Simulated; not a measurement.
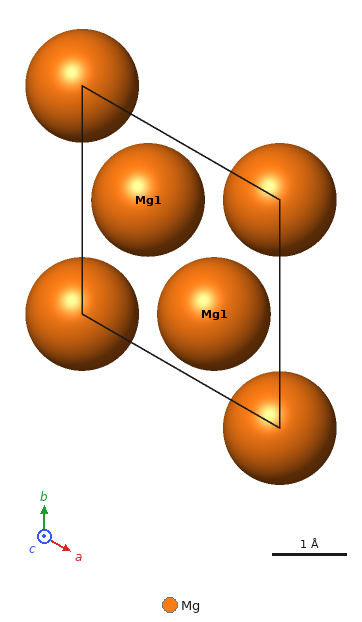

Fig. 1: The input geometry (spheres-only view of the cell 3 times as large as that of the calculation, set on its symmetry axes, along the c axis; atoms are numbered from 1 in the order of the input).

Run report: Mg, geometry relaxation

The run: geometry relaxation of Mg (R-3m, 1 atom in the cell). Method and program: DFT PBE, scalar-relativistic, plane waves, PAW, no spin polarisation.

The structure derives from a Materials Project entry. It belongs to a series of runs on one base structure; here: 2 of 2 Li taken out, relaxed. Figures and captions count atoms from 1; the log counts them from 0 in places.

Input file:
```yaml
crystal:
  lattice:
    - [1.5516610567, 0.8958519288, 2.7994489833]
    - [-1.5516610567, 0.8958519288, 2.7994489833]
    - [0.0, -1.7917038575, 2.7994489834]
  atoms:
    - { symbol: Mg, position: [0.5, 0.5, 0.5] }
basis:
  ecutwfc: 420
kpoints:
  mp_grid: { grid: [12, 12, 12] }
hamiltonian:
  xc: pbe
scf:
  occupations: { method: gaussian, width: 0.1 }
output:
  forces: true
  stress: true
  eigenvalues: true
relax:
  adjacent_minimum: "off"
  f_tol: 0.025
  max_steps: 70
  cell: { stress_tol: 0.12 }
```

Machine: 2 threads of Arm Neoverse V2, 24 GiB of memory available, shared host.

Launch command:
```bash
dft run input.yaml --threads 2 --pin off --max-ram 5120MiB --backend cpu --events-out ev --progress --plain --runs-dir out
```

Output:
```
Engine: dft, aarch64-unknown-linux-gnu
Pseudopotentials: kind: paw
Pseudopotential: Mg, paw, valence charge 10, recommended cutoff 420 eV (normal), Mg.paw
Functional definition: PBE
  parameter kappa = 0.804
  parameter beta = 0.06672455060314922
  exchange = pbe_x(kappa = kappa, mu = beta*pi^2/3)
  correlation = pbe_c(beta = beta)
Crystal: 1 atoms, lattice volume = 23.348 Å³
Basis set: ecut = 420 eV, 453 PW (Γ), exchange–correlation on 48×48×48 points (8 copies of the dense FFT grid, shifted against one another)
Bands: 9, of which v1, the nominal top of the filled ones, is band 5 counted from 1 (4 counted from 0)
Symmetry: 12 space group operations
Space group: R-3m (ITA 166), of the structure as read, at distance tolerance 2.9e-5 Å
k-points: 189 of 1728
Non-local potential: Mg, projectors of the file, l = 0: 3, l = 1: 2, l = 2: 1
PAW form: soft (Blöchl's): semilocal exchange-correlation on the pseudo side does not see the compensation charge
PAW one-centre angular grid: Mg, 110 points (default); XC on 64 Gauss nodes
Initial density: superposition of atomic densities (neutral atoms: chi_scale 0, normalization atom), corrected by the library's trained network
Initial wavefunctions: pseudopotential atomic-orbital guess
Functional: x = pbe(κ = 0.804, μ = 0.2195149727645171), c = pbe(β = 0.06672455060314922)
SCF iter   1: F=—  HF=-1923.767833 eV  |F-HF|=—  |Δ(HF+E_count)|=         —  Δρ=4.29e-4  dr2=2.10e-5  ethr=1.77e-3  ⟨swp⟩=5.5  Hψ=11944  notcnv=0
preconditioner: auto → none  [metal: Δε(μ)=0.076 eV  Ē_g=9.782 eV  σ=0.100 eV  W_gap=0.37  n_scr=2 (ndim 8)  ℏωp=10.9 eV  f_vac=0.000  D(μ)=0.57/eV (n_scr^D=0)  sad-step TF]
SCF iter   2: F=—  HF=-1923.767964 eV  |F-HF|=—  |Δ(HF+E_count)|=   1.30e-4  Δρ=3.13e-4  dr2=1.56e-5  ethr=2.10e-7  ⟨swp⟩=2.8  Hψ=4331  notcnv=0
SCF iter   3: F=—  HF=-1923.767974 eV  |F-HF|=—  |Δ(HF+E_count)|=   1.04e-5  Δρ=8.00e-5  dr2=1.08e-6  ethr=1.56e-7  ⟨swp⟩=2.0  Hψ=2074  notcnv=0
iter 4 did not close the SCF: its close was put off for the readings that it lacked (scf_convergence_deferred on its scf_iter line)
SCF iter   4: F=-1923.767975 eV  HF=-1923.767975 eV  |F-HF|=3.40e-8  |Δ(HF+E_count)|=   1.01e-6  Δρ=1.60e-5  dr2=4.42e-8  ethr=1.08e-8  ⟨swp⟩=1.9  Hψ=1890  notcnv=0
iter 5 did not close the SCF: its close was put off for the readings that it lacked (scf_convergence_deferred on its scf_iter line)
SCF iter   5: F=-1923.767975 eV  HF=-1923.767975 eV  |F-HF|=5.57e-9  |Δ(HF+E_count)|=   1.91e-8  Δρ=5.99e-6  dr2=4.78e-9  ethr=4.42e-10  ⟨swp⟩=2.0  Hψ=2325  notcnv=0
SCF iter   6: F=-1923.767975 eV  HF=-1923.767975 eV  |F-HF|=5.44e-10  |Δ(HF+E_count)|=   3.21e-9  Δρ=1.90e-6  dr2=5.48e-10  ethr=4.78e-11  ⟨swp⟩=2.0  Hψ=5668  notcnv=0
SCF 1 converged in 6 iterations: F = -1923.767975 eV  dr2 = 5.48e-10
  greatest PAW one-centre occupation: 1.000 electrons in one spin orbital (limit 2), on the Mg atom at site 0 (counted from 0), in its partial waves of l = 0
relax step   1: F+E_penalty+E_count = -1923.76797501 eV  Δ(F+E_penalty+E_count) = +0.000e0 eV  max|allowed force component| = 0.000e0 eV/Å  Δτ_max = 0.0000 Å  P = +0.096 GPa  Ω = 23.348 Å³  (6 SCF iters, dr2 threshold 1.00e-7 eV, accepted)
Crystal: 1 atoms, lattice volume = 23.326 Å³
Initial density: handed on by an earlier stage of this run
Initial wavefunctions: those handed on with the density
iter 1 solved again at ethr=1.86e-6 eV; its pass at ethr=3.10e-3 eV (dr2=1.86e-4 eV) is discarded
SCF iter   1: F=—  HF=-1923.779707 eV  |F-HF|=—  |Δ(HF+E_count)|=         —  Δρ=7.11e-4  dr2=1.85e-4  ethr=1.86e-6  ⟨swp⟩=1.8  Hψ=16888  notcnv=0
preconditioner: auto → none  [metal: Δε(μ)=0.044 eV  Ē_g=9.794 eV  σ=0.100 eV  W_gap=0.24  n_scr=2 (ndim 8)  ℏωp=10.9 eV  f_vac=0.000  D(μ)=0.58/eV (n_scr^D=0)]
SCF iter   2: F=—  HF=-1923.779665 eV  |F-HF|=—  |Δ(HF+E_count)|=   4.22e-5  Δρ=3.05e-4  dr2=3.32e-5  ethr=1.85e-6  ⟨swp⟩=1.0  Hψ=1701  notcnv=0
SCF iter   3: F=—  HF=-1923.779655 eV  |F-HF|=—  |Δ(HF+E_count)|=   1.02e-5  Δρ=1.12e-5  dr2=1.31e-8  ethr=1.00e-9  ⟨swp⟩=5.0  Hψ=9762  notcnv=0
SCF iter   4: F=-1923.779655 eV  HF=-1923.779655 eV  |F-HF|=1.10e-9  |Δ(HF+E_count)|=   1.14e-8  Δρ=3.15e-6  dr2=1.08e-9  ethr=1.31e-10  ⟨swp⟩=1.9  Hψ=5308  notcnv=0
SCF 2 converged in 4 iterations: F = -1923.779655 eV  dr2 = 1.08e-9
relax step   2: F+E_penalty+E_count = -1923.77965504 eV  Δ(F+E_penalty+E_count) = -1.168e-2 eV  max|allowed force component| = 0.000e0 eV/Å  Δτ_max = 0.0000 Å  P = -0.158 GPa  Ω = 23.326 Å³  energy of the carried Pulay correction = +2.073e-6 eV  (4 SCF iters, dr2 threshold 1.00e-7 eV, accepted)
Crystal: 1 atoms, lattice volume = 22.773 Å³
Basis set: ecut = 420 eV, 459 PW (Γ), exchange–correlation on 48×48×48 points (8 copies of the dense FFT grid, shifted against one another)
iter 1 solved again at ethr=6.59e-6 eV; its pass at ethr=3.10e-3 eV (dr2=6.59e-4 eV) is discarded
SCF iter   1: F=—  HF=-1923.786631 eV  |F-HF|=—  |Δ(HF+E_count)|=         —  Δρ=1.41e-3  dr2=6.66e-4  ethr=6.59e-6  ⟨swp⟩=1.8  Hψ=16728  notcnv=0
preconditioner: auto → none  [metal: Δε(μ)=0.065 eV  Ē_g=9.934 eV  σ=0.100 eV  W_gap=0.35  n_scr=0 (ndim 8)  ℏωp=11.0 eV  f_vac=0.000  D(μ)=0.58/eV (n_scr^D=0)]
SCF iter   2: F=—  HF=-1923.786487 eV  |F-HF|=—  |Δ(HF+E_count)|=   1.44e-4  Δρ=6.24e-4  dr2=1.29e-4  ethr=6.59e-6  ⟨swp⟩=1.0  Hψ=1701  notcnv=0
SCF iter   3: F=—  HF=-1923.786453 eV  |F-HF|=—  |Δ(HF+E_count)|=   3.41e-5  Δρ=1.73e-5  dr2=3.61e-8  ethr=1.29e-6  ⟨swp⟩=1.0  Hψ=1702  notcnv=0
SCF iter   4: F=—  HF=-1923.786449 eV  |F-HF|=—  |Δ(HF+E_count)|=   4.15e-6  Δρ=3.10e-6  dr2=8.23e-10  ethr=3.61e-10  ⟨swp⟩=2.7  Hψ=6892  notcnv=0
SCF iter   5: F=-1923.786449 eV  HF=-1923.786449 eV  |F-HF|=5.00e-12  |Δ(HF+E_count)|=  5.46e-10  Δρ=2.02e-7  dr2=4.12e-12  ethr=8.23e-12  ⟨swp⟩=2.0  Hψ=4833  notcnv=0
SCF 3 converged in 5 iterations: F = -1923.786449 eV  dr2 = 4.12e-12
relax step   3: F+E_penalty+E_count = -1923.78644905 eV  Δ(F+E_penalty+E_count) = -6.794e-3 eV  max|allowed force component| = 0.000e0 eV/Å  Δτ_max = 0.0000 Å  P = +0.496 GPa  Ω = 22.773 Å³  energy of the carried Pulay correction = +1.608e-5 eV  (5 SCF iters, dr2 threshold 1.00e-7 eV, accepted)
Crystal: 1 atoms, lattice volume = 23.056 Å³
iter 1 solved again at ethr=2.44e-8 eV; its pass at ethr=3.10e-3 eV (dr2=2.44e-6 eV) is discarded
SCF iter   1: F=—  HF=-1923.786931 eV  |F-HF|=—  |Δ(HF+E_count)|=         —  Δρ=8.33e-5  dr2=2.04e-6  ethr=2.44e-8  ⟨swp⟩=3.3  Hψ=15953  notcnv=0
preconditioner: auto → none  [metal: Δε(μ)=0.067 eV  Ē_g=9.856 eV  σ=0.100 eV  W_gap=0.36  n_scr=0 (ndim 8)  ℏωp=10.9 eV  f_vac=0.000  D(μ)=0.59/eV (n_scr^D=0)]
SCF iter   2: F=—  HF=-1923.786923 eV  |F-HF|=—  |Δ(HF+E_count)|=   8.09e-6  Δρ=4.25e-5  dr2=5.21e-7  ethr=2.04e-8  ⟨swp⟩=1.1  Hψ=1773  notcnv=0
SCF iter   3: F=-1923.786922 eV  HF=-1923.786922 eV  |F-HF|=7.67e-10  |Δ(HF+E_count)|=   1.52e-6  Δρ=2.38e-6  dr2=5.84e-10  ethr=1.00e-9  ⟨swp⟩=3.2  Hψ=6791  notcnv=0
SCF 4 converged in 3 iterations: F = -1923.786922 eV  dr2 = 5.84e-10
relax step   4: F+E_penalty+E_count = -1923.78692150 eV  Δ(F+E_penalty+E_count) = -4.725e-4 eV  max|allowed force component| = 0.000e0 eV/Å  Δτ_max = 0.0000 Å  P = +0.049 GPa  Ω = 23.056 Å³  energy of the carried Pulay correction = +1.035e-5 eV  (3 SCF iters, dr2 threshold 1.00e-7 eV, accepted)
Initial wavefunctions: pseudopotential atomic-orbital guess (no wavefunctions were taken with the density)
iter 1 solved again at ethr=1.48e-8 eV; its pass at ethr=3.10e-3 eV (dr2=1.48e-6 eV) is discarded
SCF iter   1: F=—  HF=-1923.786910 eV  |F-HF|=—  |Δ(HF+E_count)|=         —  Δρ=6.15e-5  dr2=2.82e-8  ethr=1.48e-8  ⟨swp⟩=3.7  Hψ=16965  notcnv=0
SCF iter   2: F=—  HF=-1923.786909 eV  |F-HF|=—  |Δ(HF+E_count)|=   1.02e-6  Δρ=3.08e-5  dr2=7.11e-9  ethr=2.82e-10  ⟨swp⟩=2.2  Hψ=2080  notcnv=0
SCF iter   3: F=-1923.786909 eV  HF=-1923.786909 eV  |F-HF|=6.46e-11  |Δ(HF+E_count)|=   7.48e-7  Δρ=4.85e-7  dr2=1.11e-11  ethr=1.00e-12  ⟨swp⟩=4.3  Hψ=8485  notcnv=0
SCF 5 converged in 3 iterations: F = -1923.786909 eV  dr2 = 1.11e-11
relax step   5: F+E_penalty+E_count = -1923.78690934 eV  Δ(F+E_penalty+E_count) = +1.216e-5 eV  max|allowed force component| = 0.000e0 eV/Å  Δτ_max = 0.0000 Å  P = +0.050 GPa  Ω = 23.056 Å³  stress off target by 5.46e-2 GPa  SCF on the basis re-selected at this cell (its energy is not comparable with the rows above)  (3 SCF iters)
```

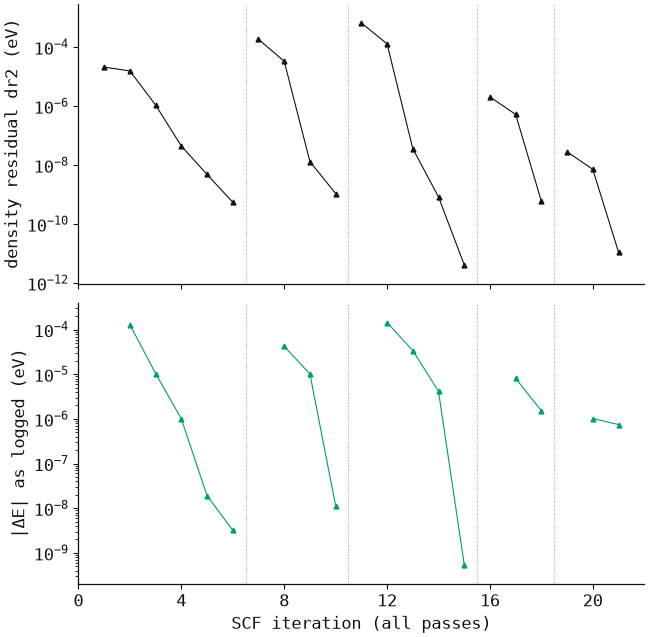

Fig. 2: Convergence of the self-consistent field: density residual dr2 and size of the energy change against the SCF iteration. The dotted lines part the SCF passes of the relaxation: geometry steps, rejected trials and re-solves on a re-selected basis. The 5 passes take 3 to 6 iterations each, 21 in all.

```
basis re-selected at this cell: Δ(F+E_penalty+E_count) = +1.216e-5 eV, ΔP = +0.000 GPa vs the last step (what re-selecting the basis moved, of the pressure what is left beyond the Pulay correction that the steps carried, after the strain that the cell walked since its last selection, with what the two solves' SCF thresholds leave and, on support functions, any second-order correction that the steps lacked; it is no measure of the basis error at this ecutwfc). This SCF's stress stands 5.46e-2 GPa from its target on what of the cell is left free (relax.cell.stress_tol is 1.20e-1 GPa) and its largest allowed force component is 0.00e0 eV/Å (relax.f_tol is 2.50e-2 eV/Å): within both
SCF converged after 3 iterations
Free energy (F): -1923.786909 eV
Harris-Foulkes:  -1923.786909 eV  (|F-HF|=6.46e-11)
Internal energy: -1923.783939 eV  (E = F + TS)
E sigma→0 (E₀):  -1923.785424 eV
Entropy (-TS):   -0.002970 eV (-2.970 meV/atom)
Fermi energy:    5.546114 eV
--- Per-component energies (eV) ---
  E_band       = -357.828130
  E_kinetic    = 74.811224
  E_local      = -1622.078553  (includes V_loc(G=0)·N_el)
  E_nonlocal   = 95.725264
  E_hartree    = 579.336504
  E_xc         = -28.391469
  E_vxc        = -36.625021  (∫ρ·V_xc dr)
  E_paw        = -292.552547  (= ΣΔE_a)
  E_vpaw       = -28.333981  (= ΣTr[D̂ρ^β])
  E_aug_tail   = -0.000004  (compensation charges beyond the density's cutoff)
  E_ewald      = -730.634359
  E_smearing   = -0.002970  (= −TS)
  E_closure    = 0.000000  (closes the sum)
  Σ components = -1923.786909   (vs F -1923.786909, Δ=0.00e0)
--- Forces (eV/Å), atoms counted from 1 ---
  atom   1  Mg     0.00000000     0.00000000     0.00000000
  max |Σ_I F_I| component: 3.71e-30 eV/Å
--- Stress (GPa, compression-positive) ---
        0.054557       0.000000       0.000000
        0.000000       0.054557      -0.000000
        0.000000      -0.000000       0.040116
  P = ⅓ Tr σ = 0.0497 GPa (0.497 kbar)
--- Band table (eV; the first three rows and the last of 189) ---
  k-point 0: bands = ["-70.3889", "-37.1267", "-37.1266", "-37.1266", "-1.2983", "17.9040", "17.9273", "17.9273", "19.8325"]
  k-point 1: bands = ["-70.3887", "-37.1287", "-37.1270", "-37.1269", "-1.1437", "15.8632", "17.5788", "17.5990", "19.8001"]
  k-point 2: bands = ["-70.3882", "-37.1345", "-37.1279", "-37.1277", "-0.6818", "13.1337", "17.0855", "17.1047", "19.4021"]
  k-point 188: bands = ["-70.3861", "-37.1580", "-37.1312", "-37.1312", "3.9091", "4.3101", "16.8433", "16.8433", "17.6638"]
--- Relaxed structure (4 steps of the walk, 4 accepted, 1 SCFs on fresh bases) ---
  F+E_penalty+E_count = -1923.78690934 eV   max|allowed force component| = 0.000e0 eV/Å   (the final SCF, on the basis selected at the relaxed cell)
  cell:  # Å, volume = 23.0560 Å³
    - [1.5968890435747163, 0.921964319237923, 2.61001934282439]
    - [-1.5968890435747163, 0.921964319237923, 2.61001934282439]
    - [-8.083490821105346e-33, -1.843928638283556, 2.6100193428923144]
  atoms:
    - { symbol: Mg, position: [0.49999999999999994, 0.49999999999999994, 0.5] }
```

Trajectory as extended XYZ (Å, eV, eV/Å), 5 frames, from step=1 to step=5:
```
1
Lattice="1.5517 0.8959 2.7994 -1.5517 0.8959 2.7994 0.0000 -1.7917 2.7994" Properties=species:S:1:pos:R:3:forces:R:3 step=1 energy=-1923.76797 pressure_GPa=0.10
Mg    0.0000    0.0000    4.1992    0.0000   0.0000   0.0000
1
Lattice="1.5694 0.9061 2.7340 -1.5694 0.9061 2.7340 0.0000 -1.8121 2.7340" Properties=species:S:1:pos:R:3:forces:R:3 step=2 energy=-1923.77966 pressure_GPa=-0.16
Mg    0.0000    0.0000    4.1010    0.0000   0.0000   0.0000
1
Lattice="1.5900 0.9180 2.6003 -1.5900 0.9180 2.6003 0.0000 -1.8360 2.6003" Properties=species:S:1:pos:R:3:forces:R:3 step=3 energy=-1923.78645 pressure_GPa=0.50
Mg    0.0000    0.0000    3.9004    0.0000   0.0000   0.0000
1
Lattice="1.5969 0.9220 2.6100 -1.5969 0.9220 2.6100 0.0000 -1.8439 2.6100" Properties=species:S:1:pos:R:3:forces:R:3 step=4 energy=-1923.78692 pressure_GPa=0.05
Mg    0.0000    0.0000    3.9150    0.0000   0.0000   0.0000
1
Lattice="1.5969 0.9220 2.6100 -1.5969 0.9220 2.6100 0.0000 -1.8439 2.6100" Properties=species:S:1:pos:R:3:forces:R:3 step=5 energy=-1923.78691 pressure_GPa=0.05
Mg    0.0000    0.0000    3.9150    0.0000   0.0000   0.0000
```

Key numbers:

| quantity | value |
| --- | --- |
| outcome | converged |
| space group (tolerance 0.01 Å) | R-3m (166) → Fm-3m (225) |
| electrons treated | 10 |
| free energy | −1923.7869 eV |
| Fermi energy | 5.546 eV |
| gap on the k-point mesh | none (metallic) |
| pressure | 0.05 GPa |
| final volume | 23.06 Å³ |
| largest force (length of the vector) at the end | under 0.001 eV/Å |
| final cell | a = 3.196 Å, b = 3.196 Å, c = 3.196 Å, α = 59.96°, β = 59.96°, γ = 59.96° |
| wall time | 5.5 s (CPU time 11 s) |
| peak memory | 0.3 GiB |
